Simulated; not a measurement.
**Run report: CH₂NSi, single-point calculation**

The run: single-point calculation of CH₂NSi, multiplicity 2. Method and program: UKS PBE0-D4/def2-TZVPP.

The geometry comes from this level: PBE0-D4/def2-TZVP.

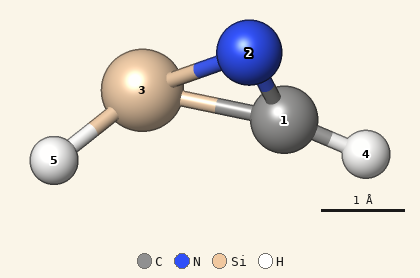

Figure 1. The structure (ball-and-stick view, seen at a tilt; atoms are numbered from 1 in the order of the input). Bond lengths as drawn: C–H 1.09 Å, C–N 1.27 Å, C–Si 1.79 Å, H–Si 1.50 Å and N–Si 1.81 Å.

**Input**
```yaml
crystal:
  periodic: [false, false, false]
  atoms:
    - {symbol: C, position_ang: [-0.533989, -0.581608, -0.175421]}
    - {symbol: N, position_ang: [-0.080146, -0.471259, 1.009727]}
    - {symbol: Si, position_ang: [1.012316, 0.315292, -0.194977]}
    - {symbol: H, position_ang: [-1.437855, -1.075422, -0.535568]}
    - {symbol: H, position_ang: [1.039674, 1.812997, -0.103760]}
basis:
  gaussian: {orbitals: def2-TZVPP}
magnetization: {spin_polarized: true, initial_magnetization: 1}
hamiltonian: {xc: pbe0, dispersion: d4}
output: {orbitals: {seedname: orbitals}}
```

Run on 2 threads of Arm Neoverse V2, 95 GiB of memory available, shared host.

Launch command:
```bash
dft run in.yaml --threads 2 --pin off --events-out ev --progress --plain --max-ram 4352MiB
```

**Log**
```
Functional definition: PBE0
  name "PBE0"
  cite "Adamo & Barone, J. Chem. Phys. 110, 6158 (1999) doi:10.1063/1.478522"
  cite "Perdew, Burke & Ernzerhof, Phys. Rev. Lett. 77, 3865 (1996) doi:10.1103/PhysRevLett.77.3865"
  parent pbe
  parameter a = 0.25
  parameter kappa = 0.804
  parameter beta = 0.06672455060314922
  exchange = (1 - a)*pbe_x(kappa = kappa, mu = beta*pi^2/3) + a*exact_x
  correlation = pbe_c(beta = beta)
744 factors; their error is unknown
mean field evaluation 1: about -10419.8454 eV, gradient 4.2e1 eV
mean field evaluation 2: about -10369.7191 eV, gradient 9.7e1 eV
mean field evaluation 4: about -10428.1118 eV, gradient 1.3e1 eV
mean field evaluation 8: about -10428.7657 eV, gradient 2.1e-1 eV
mean field evaluation 16: about -10428.7873 eV, gradient 1.3e-3 eV
mean field -10428.78731626 eV, -383.2508649865 hartree, gradient 4.8e-5 eV, S^2 0.756354; 0 other end points of the search recorded, 0 dependent functions left out
reference -10428.78734124 eV, -383.2508659048 hartree; 15, 14 occupied and 117, 118 virtual orbitals, 744 factors
Total energy: -10428.86118789 eV, -383.2535797190 hartree
```

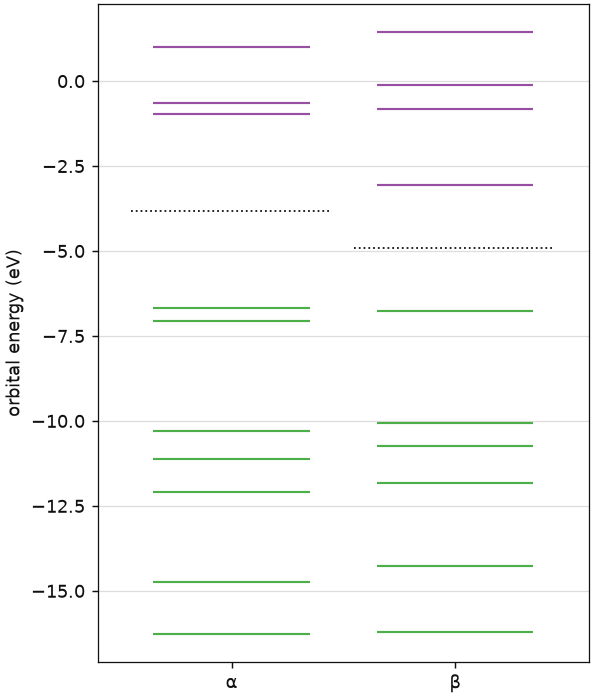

Figure 2. Orbital energies near the frontier for α and β spins; the dotted line parts filled from empty levels, and levels within 0.02 eV of each other stand side by side. α: highest filled −6.68 eV, lowest empty −0.98 eV, 5.70 eV apart; β: highest filled −6.76 eV, lowest empty −3.05 eV, 3.71 eV apart.

**Results in brief**

| quantity | value |
| --- | --- |
| outcome | converged |
| total energy | −10428.8612 eV |
| mean-field energy | −10428.7873 eV |
| dispersion energy | −0.0738 eV |
| ⟨S²⟩ | 0.756 |
| SCF solution under orbital rotations | stable |
| HOMO (either spin) | −6.68 eV |
| LUMO (either spin) | −3.05 eV |
| wall time | 2.5 s (CPU time 4.7 s) |
| peak memory | 0.23 GiB |
